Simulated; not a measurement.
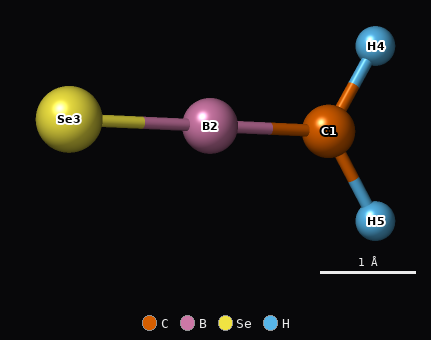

Figure 1. The structure (ball-and-stick view, seen at a tilt; atoms are numbered from 1 in the order of the input).

# Single-point calculation of CH2BSe (charge +1)

System: CH2BSe, charge +1.
Method: RKS r2SCAN-D4/def2-TZVPP.

The geometry comes from this level: PBE0-D4/def2-TZVP.

**Input file**
```yaml
crystal:
  periodic: [false, false, false]
  atoms:
    - {symbol: C, position_ang: [-0.295801, 0.549200, -0.325193]}
    - {symbol: B, position_ang: [0.320913, -0.595799, 0.352773]}
    - {symbol: Se, position_ang: [1.054302, -1.957460, 1.159048]}
    - {symbol: H, position_ang: [-0.055620, 1.579507, -0.058380]}
    - {symbol: H, position_ang: [-1.023793, 0.424552, -1.128249]}
basis:
  gaussian: {orbitals: def2-TZVPP}
total_charge: 1
hamiltonian: {xc: r2scan, dispersion: d4}
```

Launch command:
```bash
dft run in.yaml --threads 2 --pin off --events-out ev --progress --plain --max-ram 4352MiB
```

**The program's output**
```
Functional definition: r2SCAN
  name "r2SCAN"
  cite "Furness, Kaplan, Ning, Perdew & Sun, J. Phys. Chem. Lett. 11, 8208 (2020) doi:10.1021/acs.jpclett.0c02405"
  cite "Furness, Kaplan, Ning, Perdew & Sun, J. Phys. Chem. Lett. 11, 9248 (2020) doi:10.1021/acs.jpclett.0c03077"
  parent r2scan
  parameter k0 = 0.174
  parameter k1 = 0.065
  parameter a1 = 4.9479
  exchange = r2scan_x(k0 = k0, k1 = k1, a1 = a1)
  correlation = r2scan_c
854 factors; their error is unknown
mean field evaluation 1: about -67060.6664 eV, gradient 8.7e1 eV
mean field evaluation 2: about -66929.0481 eV, gradient 1.9e2 eV
mean field evaluation 4: about -67083.6505 eV, gradient 1.7e1 eV
mean field evaluation 8: about -67084.5889 eV, gradient 2.0e-1 eV
mean field evaluation 16: about -67084.5525 eV, gradient 8.6e-4 eV
mean field evaluation 32: about -67082.3757 eV, gradient 9.4e0 eV
mean field -67084.55245284 eV, -2465.3118310991 hartree, gradient 4.4e-5 eV, S^2 0.000000; 3 other end points of the search recorded, 0 dependent functions left out
reference -67084.55246283 eV, -2465.3118314660 hartree; 23, 23 occupied and 115, 115 virtual orbitals, 854 factors
Total energy: -67084.56933667 eV, -2465.3124515685 hartree
```

**Key numbers**

```tsv
quantity	value
outcome	converged
total energy	−67084.5693 eV
mean-field energy	−67084.5525 eV
dispersion energy	−0.0169 eV
SCF solution under orbital rotations	stable
hardware	2 threads of Intel Xeon, 31 GiB of memory available, shared host
wall time	3.4 s (CPU time 6.3 s)
peak memory	0.24 GiB
```
